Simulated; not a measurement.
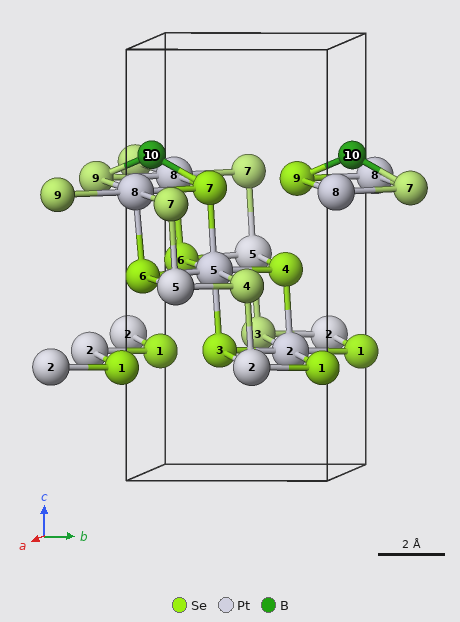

The input geometry (ball-and-stick view of the cell of the calculation, with the vacuum cut short, seen slightly off an axis; neighbours outside the cell are drawn fainter; atoms are numbered from 1 in the order of the input). An atom can appear more than once, as a periodic image.

**Single-point calculation of Pt3BSe6**

Pt3BSe6 (slab, 10 atoms in the cell), computed with DFT, PBEsol, plane waves, PAW, Ueff = 8 eV on Pt d, no spin polarisation.

The structure derives from an entry of the Crystallography Open Database. Figures and captions count atoms from 1; the log counts them from 0 in places.

**Input file**
```yaml
crystal:
  lattice:
    - [3.7607248978, 0.0, 0.0]
    - [-1.8803624489, 5.8531253272, 0.0]
    - [0.0, 0.0, 24.8054725479]
  atoms:
    - { symbol: Se, position: [0.9867759815, 0.9735519629, 0.3426663203] }
    - { symbol: Pt, position: [0.3451900923, 0.6903801846, 0.3505928213] }
    - { symbol: Se, position: [0.7036042031, 0.4072084062, 0.3585193224] }
    - { symbol: Se, position: [0.3319660738, 0.6639321475, 0.4517598141] }
    - { symbol: Pt, position: [0.6887843734, 0.3780458105, 0.4580888989] }
    - { symbol: Se, position: [0.0443733729, 0.0895691859, 0.4578146082] }
    - { symbol: Se, position: [0.6791733054, 0.3529923091, 0.5607264089] }
    - { symbol: Pt, position: [0.0239234855, 0.0496799191, 0.5627353741] }
    - { symbol: Se, position: [0.3568930315, 0.7258653983, 0.5657566985] }
    - { symbol: B, position: [0.5158293765, 0.0323967421, 0.5984013351] }
  symmetry: { detect: false }
basis:
  ecutwfc: 420
kpoints:
  mp_grid: { grid: [8, 5, 1] }
hamiltonian:
  xc: pbesol
  hubbard: { sites: [{ species: Pt, l: d, u_eff: 8.0 }], double_counting: amf }
scf:
  occupations: { method: gaussian, width: 0.1 }
output:
  forces: true
  eigenvalues: true
efield:
  axis: 3
  dipole_correction: true
  ramp_width: 0.04
```

Hardware: 4 threads of AMD EPYC (Zen 5), 32 GiB of memory available, shared host.

Command:
```bash
dft run input.yaml --threads 4 --pin off --max-ram 10240MiB --backend cpu --events-out ev --progress --plain --runs-dir out
```

**The program's output**
```
Se: projections on atomic orbitals take those of the free atom [Ar] 3d10 4s2 4p4, of charge +0.00 (hamiltonian.pseudopotentials.projection_atoms); the dataset's partial waves leave at most 2.3e-6 of an orbital's norm unspanned inside its sphere
Pt: projections on atomic orbitals take those of the free atom [Kr 4d10 4f14] 5s2 5p6 5d9 6s1, of charge +0.00 (hamiltonian.pseudopotentials.projection_atoms); the dataset's partial waves leave at most 9.1e-5 of an orbital's norm unspanned inside its sphere
B: projections on atomic orbitals take those of the free atom [He] 2s2 2p1, of charge +0.00 (hamiltonian.pseudopotentials.projection_atoms); the dataset's partial waves leave at most 3.0e-9 of an orbital's norm unspanned inside its sphere
Engine: dft, x86_64-unknown-linux-gnu
Pseudopotentials: kind: paw
Pseudopotential: Se, paw, valence charge 16, recommended cutoff 420 eV (normal), Se.paw
Pseudopotential: Pt, paw, valence charge 18, recommended cutoff 420 eV (normal), Pt.paw
Pseudopotential: B, paw, valence charge 3, recommended cutoff 420 eV (normal), B.paw
Functional definition: PBEsol
  exchange = pbesol_x
  correlation = pbesol_c
Crystal: 10 atoms, lattice volume = 546.018 Å³
Basis set: ecut = 420 eV, 10707 PW (Γ), exchange–correlation on 54×90×360 points (8 copies of the dense FFT grid, shifted against one another)
Bands: 92, of which v1, the nominal top of the filled ones, is band 77 counted from 1 (76 counted from 0)
Symmetry: 1 space group operations
k-points: 21 of 40 (time reversal used)
Non-local potential: Se, projectors of the file, l = 0: 2, l = 1: 2, l = 2: 3, l = 3: 1
Non-local potential: Pt, projectors of the file, l = 0: 3, l = 1: 2, l = 2: 2, l = 3: 1
Non-local potential: B, projectors of the file, l = 0: 2, l = 1: 2, l = 2: 1
PAW form: soft (Blöchl's): semilocal exchange-correlation on the pseudo side does not see the compensation charge
PAW frozen core: Se, regenerated for the run's functional, and the local potential with it (the file was generated under x = pbe(κ = 0.804, μ = 0.2195149727645171), c = pbe(β = 0.06672455060314922))
PAW frozen core: Pt, regenerated for the run's functional, and the local potential with it (the file was generated under x = pbe(κ = 0.804, μ = 0.2195149727645171), c = pbe(β = 0.06672455060314922))
PAW frozen core: B, regenerated for the run's functional, and the local potential with it (the file was generated under x = pbe(κ = 0.804, μ = 0.2195149727645171), c = pbe(β = 0.06672455060314922))
PAW one-centre angular grid: Se, 590 points (default); XC on 64 Gauss nodes
PAW one-centre angular grid: Pt, 590 points (default); XC on 64 Gauss nodes
PAW one-centre angular grid: B, 110 points (default); XC on 64 Gauss nodes
Initial density: superposition of atomic densities (neutral atoms: chi_scale 0, normalization atom)
Initial wavefunctions: pseudopotential atomic-orbital guess
Functional: x = pbesol(κ = 0.804, μ = 0.12345679012345678), c = pbesol(β = 0.046)
SCF iter   1: F=—  HF=-69851.562051 eV  |F-HF|=—  |Δ(HF+E_count)|=         —  Δρ=4.62e-2  dr2=1.65e1  ethr=3.10e-3  p=0.000 e·Å  D=3.07e-6 V/Å  ΔV_dip=-0.00 eV  dr2_dipole=4.44e-2  V_vac-E_F(+/−)=4.99/4.99 eV  ⟨swp⟩=6.9  Hψ=7639  notcnv=0  defer=33
efield: sawtooth ramp at fractional position 0.9505 (placed from the atoms, in the widest stretch of the axis that holds none; the zero of the levels goes with the place), width 0.0400; the density the first Hamiltonian is built on has a dipole p = 0.000 e·Å; the dipole correction subtracts the counter field D = 3.07e-6 V/Å, which shifts the + side's vacuum level by -0.00 eV against the − side's; the planar-averaged density in the ramp window peaks in size at 5.4e-6 e/Å³
preconditioner: auto → LDOS  [metal: Δε(μ)=0.050 eV  Ē_g=9.172 eV  σ=0.100 eV  W_gap=0.27  n_scr=100 (ndim 8)  ℏωp=13.2 eV  f_vac=0.627  D(μ)=3.90/eV (n_scr^D=14)  β→1.0]
SCF iter   2: F=—  HF=-69851.529633 eV  |F-HF|=—  |Δ(HF+E_count)|=   3.24e-2  Δρ=3.24e-2  dr2=9.05e0  ethr=3.10e-3  p=-0.021 e·Å  D=-6.95e-3 V/Å  ΔV_dip=0.17 eV  dr2_dipole=1.49e-1  V_vac-E_F(+/−)=5.41/5.24 eV  ⟨swp⟩=3.3  Hψ=4671  notcnv=0  defer=196
SCF iter   3: F=—  HF=-69850.292982 eV  |F-HF|=—  |Δ(HF+E_count)|=    1.24e0  Δρ=8.03e-3  dr2=2.80e-1  ethr=3.10e-3  p=0.010 e·Å  D=3.23e-3 V/Å  ΔV_dip=-0.08 eV  dr2_dipole=1.30e-2  V_vac-E_F(+/−)=5.02/5.10 eV  ⟨swp⟩=2.7  Hψ=3902  notcnv=0  defer=196
SCF iter   4: F=—  HF=-69850.375543 eV  |F-HF|=—  |Δ(HF+E_count)|=   8.26e-2  Δρ=3.19e-3  dr2=6.44e-2  ethr=1.83e-4  p=0.023 e·Å  D=7.68e-3 V/Å  ΔV_dip=-0.19 eV  dr2_dipole=7.01e-3  V_vac-E_F(+/−)=4.91/5.10 eV  ⟨swp⟩=2.0  Hψ=3673  notcnv=0  defer=197
SCF iter   5: F=—  HF=-69850.385464 eV  |F-HF|=—  |Δ(HF+E_count)|=   9.92e-3  Δρ=1.55e-3  dr2=2.33e-2  ethr=4.21e-5  p=0.031 e·Å  D=1.03e-2 V/Å  ΔV_dip=-0.26 eV  dr2_dipole=3.06e-3  V_vac-E_F(+/−)=4.88/5.13 eV  ⟨swp⟩=2.0  Hψ=2798  notcnv=0  defer=197
SCF iter   6: F=—  HF=-69850.384672 eV  |F-HF|=—  |Δ(HF+E_count)|=   7.92e-4  Δρ=9.26e-4  dr2=7.13e-3  ethr=1.52e-5  p=0.035 e·Å  D=1.15e-2 V/Å  ΔV_dip=-0.28 eV  dr2_dipole=1.17e-3  V_vac-E_F(+/−)=4.86/5.15 eV  ⟨swp⟩=2.0  Hψ=2853  notcnv=0  defer=197
SCF iter   7: F=—  HF=-69850.384690 eV  |F-HF|=—  |Δ(HF+E_count)|=   1.81e-5  Δρ=4.65e-4  dr2=1.63e-3  ethr=4.66e-6  p=0.037 e·Å  D=1.22e-2 V/Å  ΔV_dip=-0.30 eV  dr2_dipole=3.31e-4  V_vac-E_F(+/−)=4.86/5.16 eV  ⟨swp⟩=2.0  Hψ=2157  notcnv=0  defer=197
SCF iter   8: F=—  HF=-69850.384706 eV  |F-HF|=—  |Δ(HF+E_count)|=   1.63e-5  Δρ=1.65e-4  dr2=1.38e-4  ethr=1.07e-6  p=0.038 e·Å  D=1.27e-2 V/Å  ΔV_dip=-0.31 eV  dr2_dipole=1.05e-5  V_vac-E_F(+/−)=4.85/5.17 eV  ⟨swp⟩=2.0  Hψ=3170  notcnv=0  defer=197
SCF iter   9: F=—  HF=-69850.384787 eV  |F-HF|=—  |Δ(HF+E_count)|=   8.07e-5  Δρ=8.82e-5  dr2=3.06e-5  ethr=9.00e-8  p=0.038 e·Å  D=1.27e-2 V/Å  ΔV_dip=-0.31 eV  dr2_dipole=1.37e-6  V_vac-E_F(+/−)=4.85/5.17 eV  ⟨swp⟩=2.0  Hψ=3095  notcnv=0  defer=197
SCF iter  10: F=—  HF=-69850.384757 eV  |F-HF|=—  |Δ(HF+E_count)|=   3.00e-5  Δρ=5.65e-5  dr2=1.30e-5  ethr=2.00e-8  p=0.038 e·Å  D=1.26e-2 V/Å  ΔV_dip=-0.31 eV  dr2_dipole=4.62e-8  V_vac-E_F(+/−)=4.85/5.17 eV  ⟨swp⟩=2.0  Hψ=3174  notcnv=0  defer=197
SCF iter  11: F=—  HF=-69850.384766 eV  |F-HF|=—  |Δ(HF+E_count)|=   9.12e-6  Δρ=3.08e-5  dr2=4.27e-6  ethr=8.52e-9  p=0.038 e·Å  D=1.26e-2 V/Å  ΔV_dip=-0.31 eV  dr2_dipole=1.41e-8  V_vac-E_F(+/−)=4.85/5.17 eV  ⟨swp⟩=2.0  Hψ=3112  notcnv=0  defer=197
SCF iter  12: F=—  HF=-69850.384769 eV  |F-HF|=—  |Δ(HF+E_count)|=   3.05e-6  Δρ=1.69e-5  dr2=2.26e-6  ethr=2.79e-9  p=0.038 e·Å  D=1.26e-2 V/Å  ΔV_dip=-0.31 eV  dr2_dipole=2.29e-9  V_vac-E_F(+/−)=4.85/5.17 eV  ⟨swp⟩=2.0  Hψ=2993  notcnv=0  defer=197
SCF iter  13: F=—  HF=-69850.384770 eV  |F-HF|=—  |Δ(HF+E_count)|=   6.14e-7  Δρ=7.92e-6  dr2=2.80e-7  ethr=1.48e-9  p=0.038 e·Å  D=1.26e-2 V/Å  ΔV_dip=-0.31 eV  dr2_dipole=1.97e-9  V_vac-E_F(+/−)=4.85/5.17 eV  ⟨swp⟩=2.0  Hψ=2995  notcnv=0  defer=197
SCF iter  14: F=-69850.384771 eV  HF=-69850.384770 eV  |F-HF|=2.68e-7  |Δ(HF+E_count)|=   5.27e-7  Δρ=4.29e-6  dr2=7.97e-8  ethr=6.54e-11  p=0.038 e·Å  D=1.26e-2 V/Å  ΔV_dip=-0.31 eV  dr2_dipole=2.27e-9  V_vac-E_F(+/−)=4.85/5.17 eV  ⟨swp⟩=17.3  Hψ=10226  notcnv=0
SCF 1 converged in 14 iterations: F = -69850.384771 eV  dr2 = 7.97e-8
  greatest PAW one-centre occupation: 1.000 electrons in one spin orbital (limit 2), on the Pt atom at site 4 (counted from 0), in its partial waves of l = 0
```

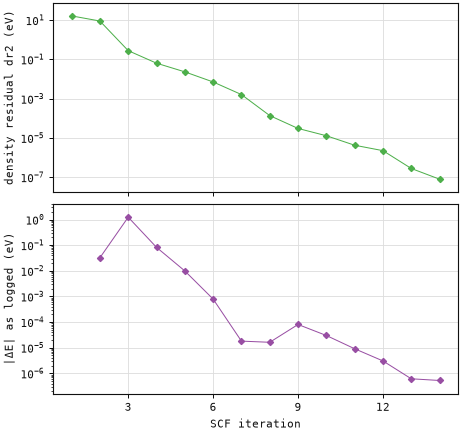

Convergence of the self-consistent field: density residual dr2 and size of the energy change against the SCF iteration. The residual falls at every step.

```
SCF converged after 14 iterations
Free energy (F): -69850.384771 eV
Harris-Foulkes:  -69850.384770 eV  (|F-HF|=2.68e-7)
Internal energy: -69850.367862 eV  (E = F + TS)
E sigma→0 (E₀):  -69850.376316 eV
Entropy (-TS):   -0.016909 eV (-1.691 meV/atom)
Fermi energy:    1.237980 eV
Dipole field:    D = 0.012614 V/Å  (p = 0.038062 e·Å, saw-weighted, corrected)
Work function:   Φ+ = 4.8544 eV   Φ− = 5.1673 eV
Levels:          The Fermi level and band energies are counted from a zero that moves with the ramp; work functions are not
--- Per-component energies (eV) ---
  E_band       = -4689.373906
  E_kinetic    = 2666.744364
  E_local      = -208303.648806  (includes V_loc(G=0)·N_el)
  E_nonlocal   = -2928.627058
  E_hartree    = 102494.304864
  E_xc         = -1430.556340
  E_vxc        = -1530.586935  (∫ρ·V_xc dr)
  E_hubbard    = -2.191929  (on-site DFT+U / exact-exchange correction)
  E_vhub       = -4.383694  (the Hubbard potential's part of the band-sum identity)
  E_paw        = -39235.730648  (= ΣΔE_a)
  E_vpaw       = 421.981051  (= ΣTr[D̂ρ^β])
  E_aug_tail   = -0.003053  (compensation charges beyond the density's cutoff)
  E_efield     = 0.000240  (sawtooth field / dipole correction)
  E_vefield    = 0.537112  (∫n·V_field dr)
  E_ewald      = 76882.414147
  E_core_change = 6.926357  (= ΣΔE_core)
  E_smearing   = -0.016909  (= −TS)
  E_closure    = -0.000000  (closes the sum)
  Σ components = -69850.384771   (vs F -69850.384771, Δ=0.00e0)
DFT+U double counting: amf (around mean field; hamiltonian.hubbard.double_counting)
--- Forces (eV/Å), atoms counted from 1 ---
  atom   1  Se     0.00313441    -0.73197387    -0.00631807
  atom   2  Pt     0.00726516     0.47771917     0.39727968
  atom   3  Se    -0.01152426     0.41887725    -0.81505061
  atom   4  Se    -0.00681445    -0.10529321     0.40831243
  atom   5  Pt     0.00689388    -0.05188762    -0.05061752
  atom   6  Se     0.00857149    -0.10742994     0.05822035
  atom   7  Se     0.05461785     0.08942449     0.02985619
  atom   8  Pt    -0.01377917     0.20811842    -0.11768706
  atom   9  Se    -0.04735284    -0.07507452     0.00937692
  atom  10  B     -0.00100877    -0.12249270     0.08665545
  max |Σ_I F_I| component: 2.78e-5 eV/Å
--- Band table (eV; the first three rows and the last of 21) ---
  k-point 0: bands = ["-99.0688", "-98.1037", "-97.9861", "-53.2602", "-53.1947", "-53.1748", "-52.5652", "-52.3173", "-52.2798", "-52.2613", "-52.1294", "-51.8415", "-47.8039", "-47.7966", "-47.7369", "-47.7046", "-47.6952", "-47.5318", "-47.5152", "-47.4997", "-47.4447", "-47.4414", "-47.4222", "-47.4120", "-47.3305", "-47.3183", "-47.2991", "-47.2982", "-47.2942", "-47.2811", "-47.2588", "-47.2552", "-46.7659", "-46.7532", "-46.7400", "-46.7049", "-46.7014", "-46.4479", "-46.4385", "-46.4257", "-46.3925", "-46.3891", "-14.8146", "-13.8030", "-12.5762", "-12.4588", "-11.9296", "-11.0318", "-8.7137", "-6.4231", "-5.7446", "-4.9923", "-4.8870", "-4.8632", "-4.4368", "-4.3211", "-4.1603", "-3.9003", "-3.8580", "-3.5756", "-3.2853", "-2.9858", "-2.7355", "-2.6251", "-2.4124", "-2.2768", "-2.0461", "-1.4267", "-1.0767", "-0.3533", "-0.3402", "-0.0446", "0.1803", "0.2715", "0.7241", "0.8048", "1.4877", "1.8191", "2.1613", "2.2424", "2.3490", "3.2914", "3.7857", "4.3937", "4.7837", "5.1897", "5.3275", "5.4189", "5.9747", "6.2821", "6.4538", "6.6181"]
  k-point 1: bands = ["-99.0688", "-98.1037", "-97.9861", "-53.2602", "-53.1947", "-53.1748", "-52.5652", "-52.3173", "-52.2798", "-52.2613", "-52.1294", "-51.8415", "-47.8039", "-47.7965", "-47.7369", "-47.7046", "-47.6952", "-47.5318", "-47.5152", "-47.4997", "-47.4447", "-47.4414", "-47.4222", "-47.4120", "-47.3305", "-47.3183", "-47.2991", "-47.2982", "-47.2942", "-47.2811", "-47.2588", "-47.2552", "-46.7659", "-46.7532", "-46.7400", "-46.7048", "-46.7014", "-46.4479", "-46.4385", "-46.4257", "-46.3926", "-46.3891", "-14.6774", "-13.6822", "-12.8931", "-12.4415", "-12.1451", "-11.1870", "-8.2021", "-6.1528", "-5.5579", "-4.9756", "-4.8807", "-4.8302", "-4.3542", "-4.2810", "-4.1607", "-3.8782", "-3.8599", "-3.4481", "-3.3151", "-2.9903", "-2.7506", "-2.7059", "-2.5974", "-2.2795", "-1.9392", "-1.6578", "-1.6392", "-0.8148", "-0.6778", "-0.4348", "0.0307", "0.0866", "0.4030", "1.1425", "1.3923", "1.9391", "2.2726", "2.6540", "2.7474", "3.7756", "4.2462", "4.7802", "5.0030", "5.1074", "5.6053", "5.7335", "6.0328", "6.4013", "6.6553", "6.8331"]
  k-point 2: bands = ["-99.0688", "-98.1037", "-97.9861", "-53.2602", "-53.1947", "-53.1748", "-52.5652", "-52.3173", "-52.2798", "-52.2613", "-52.1294", "-51.8415", "-47.8039", "-47.7965", "-47.7369", "-47.7046", "-47.6952", "-47.5318", "-47.5152", "-47.4997", "-47.4447", "-47.4414", "-47.4222", "-47.4120", "-47.3304", "-47.3183", "-47.2991", "-47.2983", "-47.2942", "-47.2811", "-47.2588", "-47.2552", "-46.7659", "-46.7532", "-46.7400", "-46.7048", "-46.7014", "-46.4479", "-46.4385", "-46.4257", "-46.3926", "-46.3891", "-14.2889", "-13.6297", "-13.2933", "-12.7190", "-12.1291", "-11.5452", "-7.1915", "-5.8277", "-5.3815", "-5.0519", "-4.7315", "-4.6709", "-4.2378", "-4.2244", "-4.1143", "-3.9270", "-3.8177", "-3.5086", "-3.2347", "-3.0720", "-3.0530", "-2.6199", "-2.6159", "-2.2347", "-2.1884", "-1.9560", "-1.7433", "-1.4033", "-1.1268", "-1.0361", "-0.7525", "-0.2829", "-0.1060", "1.1365", "1.6711", "2.5283", "2.5831", "3.3236", "3.4105", "4.2651", "4.5434", "5.1043", "5.5410", "5.7257", "5.9849", "6.3279", "6.4350", "6.7298", "7.0102", "7.0691"]
  k-point 20: bands = ["-99.0687", "-98.1036", "-97.9861", "-53.2659", "-53.1944", "-53.1745", "-52.5724", "-52.3231", "-52.2798", "-52.2610", "-52.1290", "-51.8411", "-47.8034", "-47.7967", "-47.7369", "-47.7047", "-47.6950", "-47.5315", "-47.5153", "-47.4997", "-47.4452", "-47.4409", "-47.4217", "-47.4122", "-47.3304", "-47.3185", "-47.2988", "-47.2980", "-47.2943", "-47.2811", "-47.2593", "-47.2547", "-46.7656", "-46.7533", "-46.7400", "-46.7055", "-46.7009", "-46.4476", "-46.4387", "-46.4256", "-46.3932", "-46.3886", "-13.5094", "-13.2016", "-12.5546", "-12.3499", "-11.9567", "-11.1458", "-7.2160", "-6.5046", "-5.9900", "-5.6182", "-5.2117", "-4.9857", "-4.7115", "-4.3473", "-3.9954", "-3.8171", "-3.7286", "-3.5867", "-3.3761", "-3.2474", "-3.1018", "-2.8559", "-2.7658", "-2.6335", "-2.4486", "-2.3008", "-2.1779", "-1.7935", "-1.7595", "-1.3494", "-0.7477", "-0.6165", "-0.3507", "0.7801", "1.2289", "1.4116", "1.9769", "2.2385", "2.9047", "3.2799", "3.5332", "5.0112", "5.4173", "5.9098", "6.3688", "6.6637", "7.2176", "7.5800", "7.7625", "8.3096"]
Occupation matrices written to [file]
```

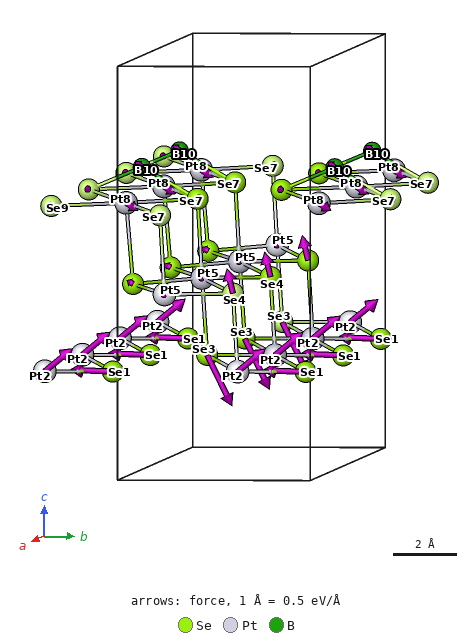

Forces on the atoms as pink arrows (ball-and-stick view of the 2 × 1 repeat of the cell, with the vacuum cut short, seen slightly off an axis; neighbours outside the cell are drawn fainter; atoms are numbered from 1 in the order of the input). The largest act on Se3 (0.92 eV/Å); Se1 (0.73 eV/Å); Pt2 (0.62 eV/Å); Se4 (0.42 eV/Å). The geometry is not a stationary point of this energy.

**Key numbers**

- outcome: converged
- electrons treated: 153
- free energy: −69850.3848 eV
- Fermi energy: 1.238 eV
- gap on the k-point mesh: none (metallic)
- largest force (length of the vector): 0.916 eV/Å
- wall time: 15 s (CPU time 59 s)
- peak memory: 2 GiB

**Notes**

Settings chosen away from the usual ones: crystal.symmetry set to {"detect": false}; hamiltonian.hubbard set to {"sites": [{"species": "Pt", "l": "d", "u_eff": 8.0}], "double_counting": "amf"}. Spin–orbit coupling is left out, which matters for Pt.
